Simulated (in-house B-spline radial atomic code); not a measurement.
**Si³⁺: a fraction of an electron removed from 3s**

How does the BLYP energy of Si³⁺ change when part of an electron is removed from 3s?

Program: in-house B-spline radial atomic code version 1. Level of theory: non-relativistic BLYP, spin-polarised, spherical fractional occupations, point nucleus, basis-set limit. These are calculated values, not measurements, unless marked.

**Experimental background.**

NIST Atomic Spectra Database reports: ionisation energy of Si³⁺ 45.1418 eV.

How close the calculation comes is told below.

## Step 1: The atom as given

```
element       : silicon (Z = 14)
charge        : +3
electrons     : 11
configuration : [Ne] 3s1
Hamiltonian   : non-relativistic
nucleus       : point
```

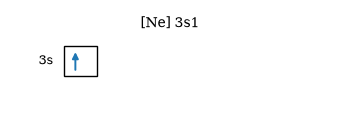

The shells outside the core, filled by Hund's rule for the drawing.

Where spins are not typed, each open shell is filled with up spins first.

## Step 2: The start, at fraction 0

Input settings:

```ini
Z = 14
electrons = 11.0
configuration = [Ne] 3s1
hamiltonian = nr
method = b88,lyp
spin_polarised = True
```

From the run's result record (rounded, not every field):

```text
{
  "status": "converged",
  "scf [iteration, energy, orbital gradient]": [
    [1, -284.765133275, 0.373],
    [2, -286.616666696, 0.218],
    [3, -287.223536164, 0.0576],
    [4, -287.268256518, 0.0138],
    [5, -287.270199204, 0.0074],
    [6, -287.271011859, 9.07e-05],
    [7, -287.271011937, 6.66e-06],
    [8, -287.271011937, 1.9e-07],
    [9, -287.271011937, 4.27e-09]
  ],
  "energy [hartree]": {"total": -287.271011937, "kinetic": 286.907199938, "nuclear": -670.005555472, "coulomb": 115.767539037, "xc": -19.9401954404},
  "orbitals [hartree, bohr; first row names the columns]": [
    ["name", "occ", "eps", "<r>", "<r^2>", "<1/r>", "r_max", "density_at_nucleus", "spin_orbit_zeta"],
    ["1s up", 1.0, -66.889093, 0.11164, 0.016769, 13.572, 0.072965, 823.01, "-"],
    ["1s down", 1.0, -66.881871, 0.11164, 0.016769, 13.571, 0.07297, 822.91, "-"],
    ["2s up", 1.0, -6.4332148, 0.56845, 0.38598, 2.5743, 0.45526, 58.138, "-"],
    ["2s down", 1.0, -6.4234127, 0.56816, 0.38539, 2.5748, 0.45542, 58.14, "-"],
    ["2p up", 3.0, -4.8542597, 0.53493, 0.36056, 2.4688, 0.38656, "-", 0.015616],
    ["2p down", 3.0, -4.8443877, 0.53428, 0.35935, 2.4702, 0.38662, "-", 0.015632],
    ["3s up", 1.0, -1.4827826, 1.8349, 3.8367, 0.74795, 1.6267, 6.896, "-"]
  ],
  "sum_r [bohr^k]": {"-1": 47.85754, "1": 6.402392, "2": 6.801347},
  "density_at_nucleus [bohr^-3]": 1769.099,
  "spin_density_at_nucleus [bohr^-3]": 6.994485,
  "mass_velocity [hartree]": -2.673087,
  "darwin [hartree]": 2.071718
}
```

Run time: 0.1 s. Hardware: 1 thread, shared host.

## Step 3: 0.11 electron removed from 3s

Input settings:

```ini
Z = 14
electrons = 10.89
configuration = [Ne] 3s0.89
hamiltonian = nr
method = b88,lyp
spin_polarised = True
```

Main fields:

```text
{
  "status": "converged",
  "iterations": 9,
  "energy [hartree]": {"total": -287.105458262, "kinetic": 286.742405331, "nuclear": -669.007293475, "coulomb": 115.058531568, "xc": -19.8991016864},
  "orbitals [hartree, bohr; first row names the columns]": [
    ["name", "occ", "eps", "<r>"],
    ["1s up", 1.0, -66.956901, 0.11163],
    ["1s down", 1.0, -66.950387, 0.11164],
    ["2s up", 1.0, -6.4975326, 0.56828],
    ["2s down", 1.0, -6.4885539, 0.56799],
    ["2p up", 3.0, -4.9187277, 0.53462],
    ["2p down", 3.0, -4.9097023, 0.53403],
    ["3s up", 0.89, -1.5272751, 1.8251]
  ],
  "sum_r [bohr^k]": {"-1": 47.78624, "1": 6.189831, "2": 6.339068},
  "energy_minus_base [hartree]": 0.165553675
}
```

It took 0.03 s on 1 thread, shared host.

energy_minus_base is the energy less that of the reference run.

## Step 4: 0.15 electron removed from 3s

Input settings:

```ini
Z = 14
electrons = 10.85
configuration = [Ne] 3s0.85
hamiltonian = nr
method = b88,lyp
spin_polarised = True
```

Main fields:

```text
{
  "status": "converged",
  "iterations": 9,
  "energy [hartree]": {"total": -287.044043982, "kinetic": 286.681277053, "nuclear": -668.641575086, "coulomb": 114.800505732, "xc": -19.884251682},
  "orbitals [hartree, bohr; first row names the columns]": [
    ["name", "occ", "eps", "<r>"],
    ["1s up", 1.0, -66.981725, 0.11163],
    ["1s down", 1.0, -66.975474, 0.11164],
    ["2s up", 1.0, -6.5210588, 0.56821],
    ["2s down", 1.0, -6.5123902, 0.56793],
    ["2p up", 3.0, -4.9423097, 0.53451],
    ["2p down", 3.0, -4.9336027, 0.53393],
    ["3s up", 0.85, -1.5434369, 1.8216]
  ],
  "sum_r [bohr^k]": {"-1": 47.76011, "1": 6.113074, "2": 6.173376},
  "energy_minus_base [hartree]": 0.226967955
}
```

Run time: 0.03 s. Hardware: 1 thread, shared host.

## Step 5: 0.28 electron removed from 3s

Input settings:

```ini
Z = 14
electrons = 10.72
configuration = [Ne] 3s0.72
hamiltonian = nr
method = b88,lyp
spin_polarised = True
```

Main fields:

```text
{
  "status": "converged",
  "iterations": 9,
  "energy [hartree]": {"total": -286.839987855, "kinetic": 286.478189567, "nuclear": -667.443095318, "coulomb": 113.961303616, "xc": -19.8363857201},
  "orbitals [hartree, bohr; first row names the columns]": [
    ["name", "occ", "eps", "<r>"],
    ["1s up", 1.0, -67.063008, 0.11163],
    ["1s down", 1.0, -67.057631, 0.11164],
    ["2s up", 1.0, -6.5980178, 0.56799],
    ["2s down", 1.0, -6.5903991, 0.56773],
    ["2p up", 3.0, -5.0194541, 0.53413],
    ["2p down", 3.0, -5.0118231, 0.53362],
    ["3s up", 0.72, -1.595857, 1.8102]
  ],
  "sum_r [bohr^k]": {"-1": 47.67451, "1": 5.865549, "2": 5.643463},
  "energy_minus_base [hartree]": 0.431024082
}
```

Wall time 0.03 s (1 thread, shared host).

## Step 6: 0.5 electron removed from 3s

Input settings:

```ini
Z = 14
electrons = 10.5
configuration = [Ne] 3s0.5
hamiltonian = nr
method = b88,lyp
spin_polarised = True
```

Main fields:

```text
{
  "status": "converged",
  "iterations": 8,
  "energy [hartree]": {"total": -286.479188451, "kinetic": 286.119176677, "nuclear": -665.38091655, "coulomb": 112.539597622, "xc": -19.7570461998},
  "orbitals [hartree, bohr; first row names the columns]": [
    ["name", "occ", "eps", "<r>"],
    ["1s up", 1.0, -67.202633, 0.11163],
    ["1s down", 1.0, -67.198801, 0.11163],
    ["2s up", 1.0, -6.7299445, 0.56759],
    ["2s down", 1.0, -6.7242681, 0.56738],
    ["2p up", 3.0, -5.1517093, 0.53344],
    ["2p down", 3.0, -5.1460595, 0.53306],
    ["3s up", 0.5, -1.6839928, 1.7909]
  ],
  "sum_r [bohr^k]": {"-1": 47.52721, "1": 5.453198, "2": 4.775324},
  "energy_minus_base [hartree]": 0.791823486
}
```

Run time: 0.02 s. Hardware: 1 thread, shared host.

## Step 7: 0.6 electron removed from 3s

Input settings:

```ini
Z = 14
electrons = 10.4
configuration = [Ne] 3s0.4
hamiltonian = nr
method = b88,lyp
spin_polarised = True
```

Main fields:

```text
{
  "status": "converged",
  "iterations": 8,
  "energy [hartree]": {"total": -286.308799775, "kinetic": 285.949664449, "nuclear": -664.429659744, "coulomb": 111.893014302, "xc": -19.7218187821},
  "orbitals [hartree, bohr; first row names the columns]": [
    ["name", "occ", "eps", "<r>"],
    ["1s up", 1.0, -67.266939, 0.11163],
    ["1s down", 1.0, -67.263838, 0.11163],
    ["2s up", 1.0, -6.7905886, 0.56739],
    ["2s down", 1.0, -6.785876, 0.56721],
    ["2p up", 3.0, -5.2125091, 0.53311],
    ["2p down", 3.0, -5.2078368, 0.53279],
    ["3s up", 0.4, -1.7237497, 1.7821]
  ],
  "sum_r [bohr^k]": {"-1": 47.45926, "1": 5.268399, "2": 4.392084},
  "energy_minus_base [hartree]": 0.962212162
}
```

It took 0.02 s on 1 thread, shared host.

## Step 8: 0.63 electron removed from 3s

Input settings:

```ini
Z = 14
electrons = 10.37
configuration = [Ne] 3s0.37
hamiltonian = nr
method = b88,lyp
spin_polarised = True
```

Main fields:

```text
{
  "status": "converged",
  "iterations": 8,
  "energy [hartree]": {"total": -286.256908835, "kinetic": 285.898043295, "nuclear": -664.142602961, "coulomb": 111.699016908, "xc": -19.7113660768},
  "orbitals [hartree, bohr; first row names the columns]": [
    ["name", "occ", "eps", "<r>"],
    ["1s up", 1.0, -67.286332, 0.11163],
    ["1s down", 1.0, -67.283454, 0.11163],
    ["2s up", 1.0, -6.8088622, 0.56733],
    ["2s down", 1.0, -6.8044502, 0.56715],
    ["2p up", 3.0, -5.2308301, 0.53301],
    ["2p down", 3.0, -5.2264619, 0.53271],
    ["3s up", 0.37, -1.7356444, 1.7794]
  ],
  "sum_r [bohr^k]": {"-1": 47.43876, "1": 5.213276, "2": 4.278459},
  "energy_minus_base [hartree]": 1.0141031
}
```

Run time: 0.02 s. Hardware: 1 thread, shared host.

## Step 9: 0.79 electron removed from 3s

Input settings:

```ini
Z = 14
electrons = 10.21
configuration = [Ne] 3s0.21
hamiltonian = nr
method = b88,lyp
spin_polarised = True
```

Main fields:

```text
{
  "status": "converged",
  "iterations": 8,
  "energy [hartree]": {"total": -285.974129939, "kinetic": 285.616721572, "nuclear": -662.598483076, "coulomb": 110.66421049, "xc": -19.6565789261},
  "orbitals [hartree, bohr; first row names the columns]": [
    ["name", "occ", "eps", "<r>"],
    ["1s up", 1.0, -67.39055, 0.11163],
    ["1s down", 1.0, -67.388888, 0.11163],
    ["2s up", 1.0, -6.9069361, 0.56698],
    ["2s down", 1.0, -6.9042344, 0.56687],
    ["2p up", 3.0, -5.3291661, 0.53244],
    ["2p down", 3.0, -5.3265165, 0.53227],
    ["3s up", 0.21, -1.7992084, 1.7644]
  ],
  "sum_r [bohr^k]": {"-1": 47.32846, "1": 4.921752, "2": 3.682881},
  "energy_minus_base [hartree]": 1.296882
}
```

Run time: 0.02 s. Hardware: 1 thread, shared host.

## Step 10: 0.97 electron removed from 3s

Input settings:

```ini
Z = 14
electrons = 10.03
configuration = [Ne] 3s0.03
hamiltonian = nr
method = b88,lyp
spin_polarised = True
```

Main fields:

```text
{
  "status": "converged",
  "iterations": 8,
  "energy [hartree]": {"total": -285.643426029, "kinetic": 285.286884191, "nuclear": -660.832035311, "coulomb": 109.498138652, "xc": -19.5964135606},
  "orbitals [hartree, bohr; first row names the columns]": [
    ["name", "occ", "eps", "<r>"],
    ["1s up", 1.0, -67.509569, 0.11163],
    ["1s down", 1.0, -67.509333, 0.11163],
    ["2s up", 1.0, -7.0185794, 0.56655],
    ["2s down", 1.0, -7.0181258, 0.56652],
    ["2p up", 3.0, -5.4411516, 0.53178],
    ["2p down", 3.0, -5.4407106, 0.53175],
    ["3s up", 0.03, -1.8802053, 1.7436]
  ],
  "sum_r [bohr^k]": {"-1": 47.20229, "1": 4.599221, "2": 3.035421},
  "energy_minus_base [hartree]": 1.62758591
}
```

Run time: 0.02 s. Hardware: 1 thread, shared host.

## Step 11: 1 electron removed from 3s

Input settings:

```ini
Z = 14
electrons = 10.0
configuration = [He] 2s2 2p6
hamiltonian = nr
method = b88,lyp
spin_polarised = True
```

Main fields:

```text
{
  "status": "converged",
  "iterations": 8,
  "energy [hartree]": {"total": -285.586719206, "kinetic": 285.229491504, "nuclear": -660.53245465, "coulomb": 109.302372148, "xc": -19.5861282088},
  "orbitals [hartree, bohr; up spins, the down spins are equal]": [
    ["name", "occ", "eps", "<r>"],
    ["1s up", 1.0, -67.529747, 0.11163],
    ["2s up", 1.0, -7.0374008, 0.56647],
    ["2p up", 3.0, -5.460052, 0.53168]
  ],
  "sum_r [bohr^k]": {"-1": 47.18089, "1": 4.546282, "2": 2.930822},
  "energy_minus_base [hartree]": 1.68429273
}
```

It took 0.02 s on 1 thread, shared host.

## Step 12: Energy against the fraction

| fraction | energy change (eV) | less the straight line (eV) | level 3s up (eV) | sum of <r²> (bohr²) |
| --- | --- | --- | --- | --- |
| 0 | 0.0000 | 0.0000 | -40.349 | 6.8013 |
| 0.11 | 4.5049 | -0.5366 | -41.559 | 6.3391 |
| 0.15 | 6.1761 | -0.6987 | -41.999 | 6.1734 |
| 0.28 | 11.7288 | -1.1042 | -43.425 | 5.6435 |
| 0.5 | 21.5466 | -1.3694 | -45.824 | 4.7753 |
| 0.6 | 26.1831 | -1.3160 | -46.906 | 4.3921 |
| 0.63 | 27.5952 | -1.2790 | -47.229 | 4.2785 |
| 0.79 | 35.2900 | -0.9173 | -48.959 | 3.6829 |
| 0.97 | 44.2889 | -0.1681 | -51.163 | 3.0354 |
| 1 | 45.8319 | 0.0000 | empty | 2.9308 |

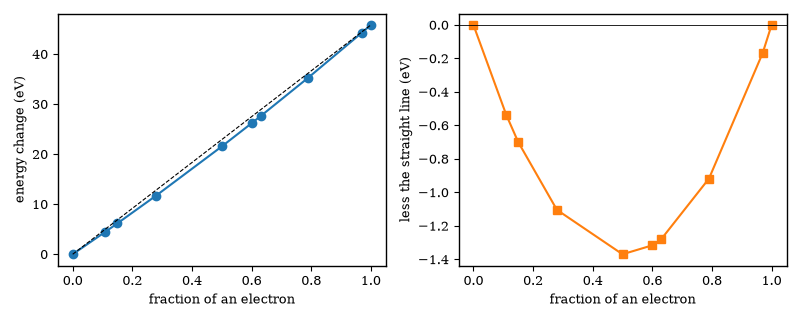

Energy against the fraction, with the straight line between the ends (left), and the difference from it (right).

**Reading.** From fraction 0 to 1 the energy changes by 45.832 eV. It sags under the straight line by up to 1.37 eV (at 0.5); exact theory is straight between whole electron numbers, so this convex bend is an error (delocalisation) that favours fractional charges. Slater's transition state, the slope from the orbital energy at fraction 0.5 (Janak's theorem), gives 45.824 eV for the whole step. The tabulated ionisation energy is 45.1418 ± 7e-05 eV (measured; NIST Atomic Spectra Database), so the whole step is off by +0.69 eV, and minus the highest level at fraction 0 (40.349 eV) by -4.79 eV.
